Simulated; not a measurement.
# Relaxation around Ge on the B site in BP

Ge on the B site in BP, a crystal with space group F4̄3m: charge state −1, in a supercell of 54 atoms whose total spin moment was set to 2 μB. The atoms were relaxed with r²SCAN.

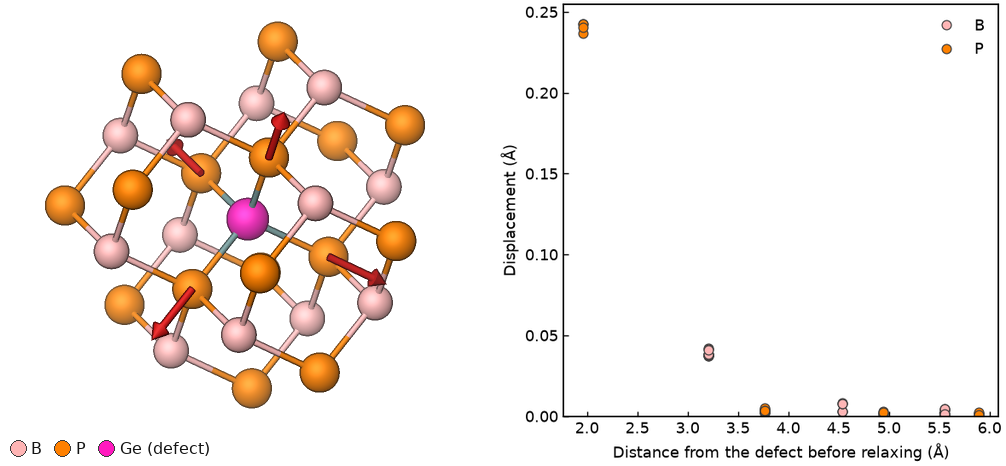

Left: the surroundings of the defect before relaxing, with arrows 6 times as long as the displacements. Right: how far each other atom moves.

The nearest neighbours of the Ge atom are four P. Their distance from it grows from 1.96 to 2.20 Å on average. The largest displacement of another atom is 0.24 Å; beyond 4.8 Å, half the shortest distance between a defect and its periodic image, no atom moves by more than 0.01 Å.

Run time: 9.3 min on 4 threads of Arm Neoverse V1, shared host (relaxation of atoms, r2SCAN, spin-polarised, GeB26P27, 54 atoms, charge -1, k-mesh 2×2×2, cutoff 500 eV).
